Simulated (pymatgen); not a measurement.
# Reading strain from powder lines: ScCo₂

ScCo₂ in the cubic space group Fd3̄m; a = 6.890 Å. Kinematic patterns for Mo Kα₁ radiation (0.7093 Å), computed for this cell and for copies with all axes scaled by −1.0 % and +0.5 %.

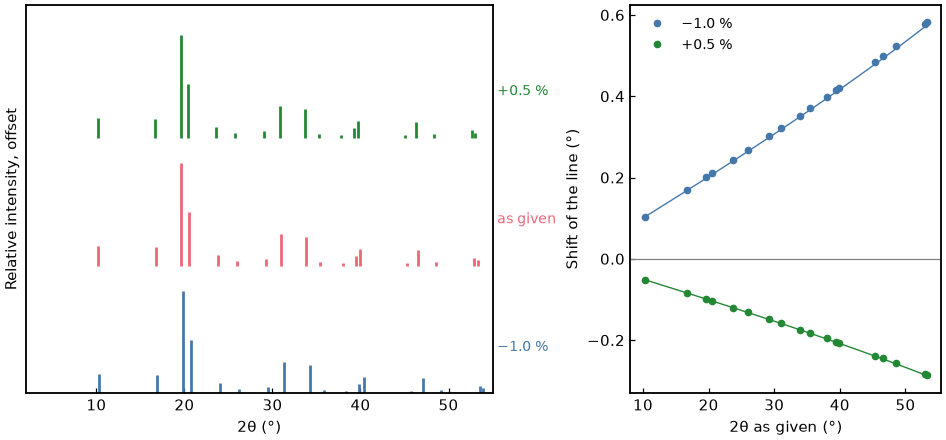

When every axis shrinks by 1.0 %, (111) at 10.23° moves by 0.10° and (662) at 53.33° by 0.58°. Differentiating Bragg's law gives Δ(2θ) = −2 tan θ · Δd/d (the curves on the right), so the same strain shifts lines at high angles most. That's why lattice constants are best taken from them.

Wall times of the underlying runs (pymatgen, X-ray powder pattern, ScCo2): 3 runs, 1.9 to 2.2 s each, on 1 thread of Intel Xeon Platinum 8259CL at 2.50GHz (Skylake/Cascade Lake), shared host.
